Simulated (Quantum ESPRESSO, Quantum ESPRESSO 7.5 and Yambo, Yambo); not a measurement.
**Quasiparticle gap of CdSe (F-43m) in Yambo**

How does a plane-wave GW calculation on CdSe (F-43m) run from the first input to the gap?

Method: PBE and many-body steps on it, plane waves, in Quantum ESPRESSO 7.5 and Yambo 5.3.0.

**What was measured.**

- Gap 1.69 ± 0.02 eV: direct gap from (alpha E)^2 extrapolation; spectroscopic ellipsometry; 300 K; film (fully relaxed MBE film, 304 nm) on GaAs(100) (“Band gap bowing of binary alloys: Experimental results compared to theoretical tight-binding supercell calculations for CdZnSe”, 2010, arxiv:1007.2297).

Most raw output is cut from this account.

### 1. The starting structure

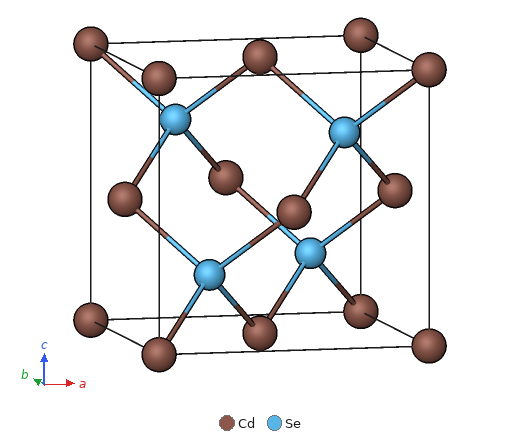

The starting structure, seen slightly off an axis (cadmium brown, selenium blue). This picture shows the conventional cell, with its axes. Bonds to atoms that aren't drawn are left out. Some periodic images of atoms are drawn too.

The cell and positions are those that the Materials Project relaxed with its own functionals (PBE, PBE+U or r2SCAN), kept fixed.

### 2. Ground state

This step: Quantum ESPRESSO 7.5; DFT, PBE, plane waves, norm-conserving pseudopotentials.

The ground-state density comes first.

pw.in

```
&control
  calculation = 'scf'
  prefix = 'x'
  outdir = 'o'
  pseudo_dir = 'pseudo'
/
&system
  ibrav = 0
  nat = 2
  ntyp = 2
  ecutwfc = 94.0
  nbnd = 23
  force_symmorphic = .true.
/
&electrons
  conv_thr = 1e-10
  electron_maxstep = 80
  mixing_beta = 0.5
/
ATOMIC_SPECIES
  Cd 112.41 Cd.upf
  Se 78.971 Se.upf
CELL_PARAMETERS angstrom
  -0.0000000000 3.0702711986 3.0702711986
  3.0702711986 -0.0000000000 3.0702711986
  3.0702711986 3.0702711986 -0.0000000000
ATOMIC_POSITIONS crystal
  Cd 0.0000000000 0.0000000000 0.0000000000
  Se 0.7500000000 0.7500000000 0.7500000000
K_POINTS automatic
  6 6 6 0 0 0
```

Command:

```
> OMP_NUM_THREADS=1 mpirun -n 4 pw.x -nk 4 -in pw.in > pw.out
```

It took 15 s on 4 MPI ranks of Arm Neoverse V1, shared host; peak memory 0.34 GiB.

This step gave:

```yaml
total_energy: -8071.3066 eV
gap: 0.5475 eV
k_of_the_valence_top: 0, 0, 0
k_of_the_conduction_bottom: 0, 0, 0
least_direct_gap: 0.5475 eV
```

The gap is direct, at Γ.

### 3. Bands along the symmetry lines

The cheap functional maps the bands first; the places of the edges decide which points the dearer methods must see.

pw.in

```
&control
  calculation = 'bands'
  prefix = 'x'
  outdir = 'o'
  pseudo_dir = 'pseudo'
/
&system
  ibrav = 0
  nat = 2
  ntyp = 2
  ecutwfc = 94.0
  nbnd = 24
  force_symmorphic = .true.
/
&electrons
  conv_thr = 1e-9
  electron_maxstep = 80
  diago_full_acc = .true.
  diago_thr_init = 5e-6
/
ATOMIC_SPECIES
  Cd 112.41 Cd.upf
  Se 78.971 Se.upf
CELL_PARAMETERS angstrom
  -0.0000000000 3.0702711986 3.0702711986
  3.0702711986 -0.0000000000 3.0702711986
  3.0702711986 3.0702711986 -0.0000000000
ATOMIC_POSITIONS crystal
  Cd 0.0000000000 0.0000000000 0.0000000000
  Se 0.7500000000 0.7500000000 0.7500000000
K_POINTS crystal
  50
  0.00000000 0.00000000 0.00000000 1
  -0.06250000 -0.06250000 0.00000000 1
  -0.12500000 -0.12500000 0.00000000 1
  -0.18750000 -0.18750000 0.00000000 1
  -0.25000000 -0.25000000 0.00000000 1
  -0.31250000 -0.31250000 0.00000000 1
  -0.37500000 -0.37500000 0.00000000 1
  -0.43750000 -0.43750000 0.00000000 1
  -0.50000000 -0.50000000 0.00000000 1
  -0.48437500 -0.48437500 0.03125000 1
  -0.46875000 -0.46875000 0.06250000 1
  -0.45312500 -0.45312500 0.09375000 1
  -0.43750000 -0.43750000 0.12500000 1
  -0.42187500 -0.42187500 0.15625000 1
  -0.40625000 -0.40625000 0.18750000 1
  -0.39062500 -0.39062500 0.21875000 1
  -0.37500000 -0.37500000 0.25000000 1
  -0.37500000 0.00000000 0.37500000 1
  -0.32812500 0.00000000 0.32812500 1
  -0.28125000 0.00000000 0.28125000 1
  -0.23437500 0.00000000 0.23437500 1
  -0.18750000 0.00000000 0.18750000 1
  -0.14062500 0.00000000 0.14062500 1
  -0.09375000 0.00000000 0.09375000 1
  -0.04687500 0.00000000 0.04687500 1
  0.00000000 0.00000000 0.00000000 1
  0.00000000 0.00000000 0.06250000 1
  0.00000000 0.00000000 0.12500000 1
  0.00000000 0.00000000 0.18750000 1
  0.00000000 0.00000000 0.25000000 1
  0.00000000 0.00000000 0.31250000 1
  0.00000000 0.00000000 0.37500000 1
  0.00000000 0.00000000 0.43750000 1
  0.00000000 0.00000000 0.50000000 1
  -0.06250000 -0.03125000 0.46875000 1
  -0.12500000 -0.06250000 0.43750000 1
  -0.18750000 -0.09375000 0.40625000 1
  -0.25000000 -0.12500000 0.37500000 1
  -0.31250000 -0.15625000 0.34375000 1
  -0.37500000 -0.18750000 0.31250000 1
  -0.43750000 -0.21875000 0.28125000 1
  -0.50000000 -0.25000000 0.25000000 1
  -0.50000000 -0.28125000 0.21875000 1
  -0.50000000 -0.31250000 0.18750000 1
  -0.50000000 -0.34375000 0.15625000 1
  -0.50000000 -0.37500000 0.12500000 1
  -0.50000000 -0.40625000 0.09375000 1
  -0.50000000 -0.43750000 0.06250000 1
  -0.50000000 -0.46875000 0.03125000 1
  -0.50000000 -0.50000000 0.00000000 1
```

Run time: 13 s. Hardware: 4 MPI ranks; peak memory 0.28 GiB; 53 s of CPU time.

This step gave:

```yaml
gap: 0.5475 eV
k_of_the_valence_top: 0, 0, 0
k_of_the_conduction_bottom: 0, 0, 0
least_direct_gap: 0.5475 eV
```

The gap is 0.547 eV, as in the run before at this level.

Electronic bands along the path, in eV, zero at the top of the highest filled band:

```tsv
point	band 15	band 16	band 17	band 18	band 19	band 20	band 21	band 22
Γ	-7.49	0.00	0.00	0.00	0.55	5.94	5.94	5.94
X	-7.16	-3.95	-1.75	-1.75	3.20	3.74	8.96	10.05
U	-7.08	-3.88	-2.39	-1.44	3.72	5.09	8.19	8.52
jump to K	-7.08	-3.88	-2.39	-1.44	3.72	5.09	8.19	8.52
Γ	-7.49	0.00	0.00	0.00	0.55	5.94	5.94	5.94
L	-7.22	-4.22	-0.71	-0.71	2.36	6.45	6.45	7.32
W	-7.05	-3.85	-2.12	-2.09	4.91	5.22	6.42	7.61
X	-7.16	-3.95	-1.75	-1.75	3.20	3.74	8.96	10.05
```

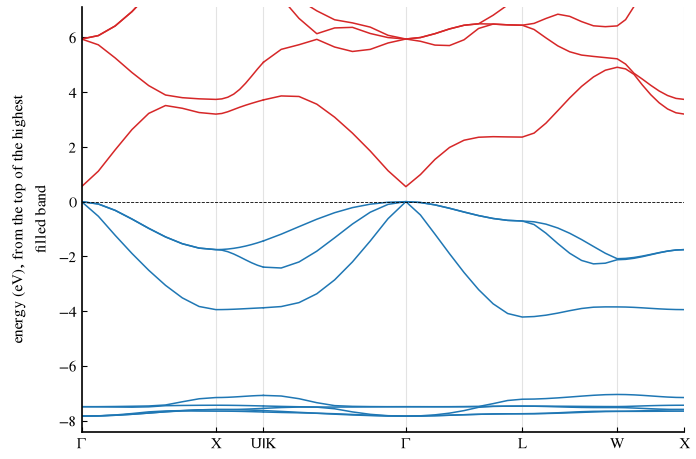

Electronic bands along the path; lines of filled and empty bands in two colours.

### 4. Empty states on the mesh, 4×4×4 mesh, 149 bands

The sums over transitions need many empty states on a uniform mesh; this step solves for them.

pw.in

```
&control
  calculation = 'nscf'
  prefix = 'x'
  outdir = 'o'
  pseudo_dir = 'pseudo'
/
&system
  ibrav = 0
  nat = 2
  ntyp = 2
  ecutwfc = 94.0
  nbnd = 149
  force_symmorphic = .true.
/
&electrons
  conv_thr = 1e-9
  electron_maxstep = 80
  diago_full_acc = .true.
  diago_thr_init = 5e-6
/
ATOMIC_SPECIES
  Cd 112.41 Cd.upf
  Se 78.971 Se.upf
CELL_PARAMETERS angstrom
  -0.0000000000 3.0702711986 3.0702711986
  3.0702711986 -0.0000000000 3.0702711986
  3.0702711986 3.0702711986 -0.0000000000
ATOMIC_POSITIONS crystal
  Cd 0.0000000000 0.0000000000 0.0000000000
  Se 0.7500000000 0.7500000000 0.7500000000
K_POINTS automatic
  4 4 4 0 0 0
```

Run time: 23 s. Hardware: 4 MPI ranks; peak memory 0.52 GiB; 91 s of CPU time.

Numbers from this step:

| Item | Value |
| --- | --- |
| gap | 0.5475 eV |
| k of the valence top | 0, 0, 0 |
| k of the conduction bottom | 0, 0, 0 |
| least direct gap | 0.5475 eV |
| k points computed | 8 |
| lowest point of the top converged band, above the valence top | 91.2936 eV |

On this mesh the gap is 0.547 eV.

### 5. Conversion and set-up

This step: Yambo 5.3.0; conversion and set-up on PBE, plane waves, norm-conserving pseudopotentials.

The states are converted to the many-body program's format and the q mesh is built.

Command:

```
> (cd o/x.save; p2y > p2y.log; mv SAVE ../..); yambo > setup.log
```

### 6. Screening and self-energy, 4×4×4 mesh, 149 bands, screening to 129.3 eV

G0W0 replaces the xc potential by the self-energy, built once from these orbitals. Only a window of levels is corrected, while the sums run over the empty bands that the input names.

This step: G0W0 on PBE, plane waves, norm-conserving pseudopotentials.

gw1.in

```
HF_and_locXC
gw0
dyson
ppa
em1d
rim_cut
RandQpts= 1000000
RandGvec= 1 RL
EXXRLvcs= 94 Ry
VXCRLvcs= 376 Ry
Chimod= "HARTREE"
% BndsRnXp
 1 | 149 |
%
NGsBlkXp= 9.5 Ry
% LongDrXp
 1 | 1 | 1 |
%
% GbndRnge
 1 | 149 |
%
DysSolver= "n"
ExtendOut
PPAPntXp= 27.21138 eV
% QPkrange
 1 | 8 | 16 | 23 |
%
```

Command:

```
> OMP_NUM_THREADS=1 mpirun -n 4 yambo -F gw1.in -J gw1 -C gw1 > gw1.log
```

This step gave:

```yaml
g0w0_gap_on_the_mesh: 1.705 eV
starting_gap_on_the_mesh: 0.5475 eV
k_of_the_valence_top: 0, 0, 0
k_of_the_conduction_bottom: 0, 0, 0
least_direct_g0w0_gap_on_the_computed_points: 1.705 eV
z_at_the_valence_top: 0.7912
z_at_the_conduction_bottom: 0.8119
```

The gap on the mesh goes from 0.55 eV to 1.70 eV, a correction of +1.16 eV.

Limits: finite bands, cutoff and mesh; exchange with frozen shells missing; no spin-orbit coupling; coarse k mesh. v1 is the top filled band, c1 the lowest empty one. The levels before and after the correction (eV, zero at the valence-band top of each column):

```tsv
	conduction bottom	valence top
Kohn-Sham	0.55	0.00
G0W0	1.70	0.00
```

```tsv
	level	energy (eV)
Kohn-Sham	Γ v3-v1	0.000
Kohn-Sham	Γ c1	0.547
Kohn-Sham	Γ c2-c4	5.943
G0W0	Γ v3-v1	0.000
G0W0	Γ c1	1.705
G0W0	Γ c2-c4	7.427
```

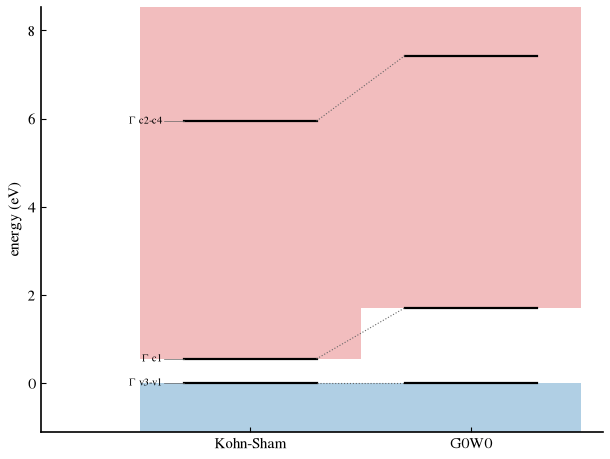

Levels before and after the correction. Shaded: valence and conduction bands.

### 7. Where the time went

Times are wall times on the hardware named with each run, good to a factor of about two.

```tsv
step	time	memory (GiB)
ground state	15 s	0.34
bands along the symmetry lines	13 s	0.28
empty states on the mesh	23 s	0.52
```

### 8. Results

```yaml
pbe_gap: 0.55 eV, direct
g0w0_gap_on_the_mesh: 1.70 eV
gw_settings: 4×4×4 mesh, 149 bands, screening to 129.3 eV, Godby-Needs plasmon pole
known_limits: not at the basis limit; exchange with frozen shells missing; no spin-orbit coupling; coarse k mesh
```

**Reading.** G0W0 moves the gap on the mesh from 0.55 eV to 1.70 eV (+1.16 eV), with Z of 0.79 and 0.81 at the edges. The dearest step here is «screening and self-energy». Against experiment, by G0W0@PBE: the direct gap of 1.70 eV lies +0.01 eV from the measured 1.69 ± 0.02 eV (direct, 300 K, on GaAs(100), 2010). An exciton line or allowed optical edge lies below the quasiparticle gap by the binding energy; a forbidden edge can push the onset above it. The calculation has static nuclei and no excitons; a measured gap holds zero-point and thermal motion, which mostly lowers it. Bands and cutoff are finite, so the gap is not at the basis limit. The miss can reach some tenths of an eV and take either sign; the mesh is an error of its own. The 4×4×4 mesh is coarse for this cell, which bears on the long-range parts of exchange and screening. The norm-conserving file of at least one element keeps a d shell over frozen s and p shells of the same row. Exchange with those shells is missing from the self-energy, an error of 0.3 to 0.9 eV in cases checked, whose sign depends on which edge lies on those atoms. The many-body steps are scalar-relativistic: spin-orbit coupling is not in them.

[Paths, hosts, dates, memory and timing lines, banners, echoed tables and standing remarks are left out of the program output.]

[Logs are printed without paths, hosts, clocks, repeated set-up lines and the standing remarks that a program may print on its own settings, such as how far it seeks lower states.]

[Runs of the session that timed out or met a known fault of the program may be left out.]

[Hosts, paths, dates, database ids (printed as entryN), source tags and the programs' standing remarks are cut or masked in the printed files.]
